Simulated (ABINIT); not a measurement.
Two runs on Li3OBr (Pm-3m).

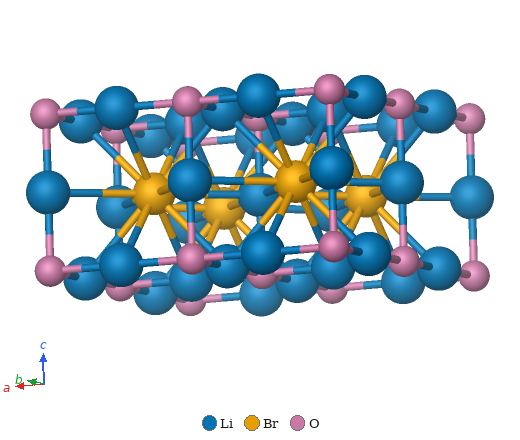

The structure (lithium blue, bromine orange, oxygen pink). 2×2×1 cells are drawn. Some periodic images of atoms are drawn too.

The structure is cubic, space group Pm-3m (No. 221). Conventional cell: a = 3.949 Å, b = 3.949 Å, c = 3.949 Å, α = 90.00°, β = 90.00°, γ = 90.00°. Nearest to Li lie 2 O at 1.97 Å and 8 Li at 2.79 Å and 4 Br at 2.79 Å. Br has 12 Li at 2.79 Å nearest. Nearest to O lie 6 Li at 1.97 Å. Farther neighbours and most contacts between anions are not listed.

```
Li Br O
1.0
     3.94864    0.00000    0.00000
     0.00000    3.94864    0.00000
     0.00000    0.00000    3.94864
Li Br O
3 1 1
Cartesian
  1.9743 0.0000 0.0000
  0.0000 0.0000 1.9743
  0.0000 1.9743 0.0000
  1.9743 1.9743 1.9743
  0.0000 0.0000 0.0000
```

The cell and positions are those that the Materials Project relaxed with its own functionals (PBE, PBE+U or r2SCAN), kept fixed.

The first (ABINIT, G0W0 on LDA, norm-conserving files, 2×2×2 mesh, 51 bands, screening to 106.1 eV, Godby-Needs plasmon pole) moved the gap on the mesh from 4.25 eV to 5.98 eV.

Question: What gap does the second give (ABINIT, evGW0 on LDA, norm-conserving files, 2×2×2 mesh, 51 bands, screening to 106.1 eV, Godby-Needs plasmon pole, carried to self-consistency)?

6.26 eV, that is +0.29 eV from the first. Updating the levels in G widens the gap a little.

The 2×2×2 mesh is coarse for this cell, which bears on the long-range parts of exchange and screening.

The many-body steps are scalar-relativistic: spin-orbit coupling is not in them.

Measured cost of this study's runs, whether or not they are used above (ABINIT, LDA, Li3BrO, 5 atoms, cutoff 36 Ha), all on 4 MPI ranks of Arm Neoverse V2, shared host:

| run | k-mesh | bands | screening cutoff | frequencies | runs | wall time |
| --- | --- | --- | --- | --- | --- | --- |
| SCF | 6×6×6 | – | – | – | 1 | 14 s |
| states at fixed density | 2×2×2 | 55 | – | – | 1 | 9.1 s |
| screening | 2×2×2 | 51 | 3.9 Ha | plasmon pole | 1 | 3.8 s |
| G0W0 self-energy | 2×2×2 | 51 | 3.9 Ha | plasmon pole | 1 | 3.4 s |
| evGW0 self-energy, one cycle | 2×2×2 | 51 | 3.9 Ha | plasmon pole | 3 | 9.3 to 9.7 s each |

Each time is that of one step. Some steps read the files of earlier runs, which need not all be listed here.

[Paths, hosts, dates, memory and timing lines, banners, echoed tables and standing remarks are left out of the program output.]

[Logs are printed without paths, hosts, clocks, repeated set-up lines and the standing remarks that a program may print on its own settings, such as how far it seeks lower states.]

[Runs of the session that timed out or met a known fault of the program may be left out.]

[Hosts, paths, dates, database ids (printed as entryN), source tags and the programs' standing remarks are cut or masked in the printed files.]

[G0W0 gaps are taken among the corrected bands and points alone; a level outside them can change the order at an edge.]

[Where the unnamed code stands beside ABINIT at settings called matched, ABINIT's density can come from a denser mesh and the files from another edition; pairs whose starting gaps differed by over 0.03 eV were left out, so agreement reads better than it is.]
